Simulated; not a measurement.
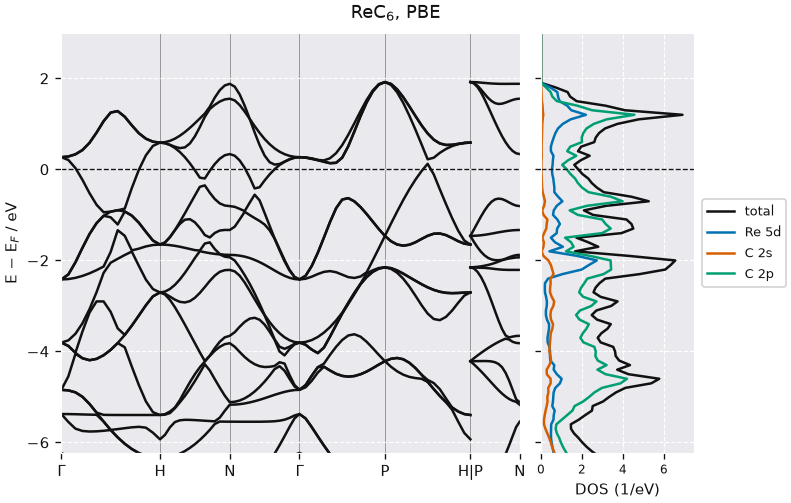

Band structure and density of states. Energies are counted from the Fermi level. The partial curves are projected on Löwdin-orthogonalised atomic shells.

Question: Which Bravais lattice do the labels of the path belong to?

Answer: A body-centred cubic lattice: the path Γ–H–N–Γ–P–H|P–N runs through the special points of its Brillouin zone.

System: ReC6, space group Im-3m (No. 229), 7 atoms in the cell; a = 4.66 Å, b = 4.66 Å, c = 4.66 Å, α = 109.47°, β = 109.47°, γ = 109.47°.

DFT PBE, scalar-relativistic, plane waves, PAW, no spin polarisation, 10×10×10 k mesh, 420 eV cutoff, Gaussian smearing of 0.1 eV.

Question: Metal, semiconductor or insulator?

Answer: A metal: 2 bands cross the Fermi level along this path.

Question: What carries the states at the Fermi level?

Answer: By projected weight, the states within 0.3 eV of the Fermi level are C 2p (70 %) and Re 5d (30 %).

Question: What is the density of states at the Fermi level?

Answer: The density of states at the Fermi level is about 1.9 per eV and cell (mean within 0.25 eV), or 0.28 per atom.

The structure is an invented one, so it need not be a known or stable phase. Spin-orbit coupling is left out, which matters for Re.

The PBE single point behind this (7 atoms in its input) took 2.2 min on one thread of Intel Xeon Platinum 8488C (Sapphire Rapids), with a peak memory of 0.47 GiB. Launch command: `dft run input.yaml --threads 1 --pin off --max-ram 2048MiB --backend cpu --events-out ev --progress --plain --runs-dir out`. The host was shared, so the time is rough. The program was a development build.
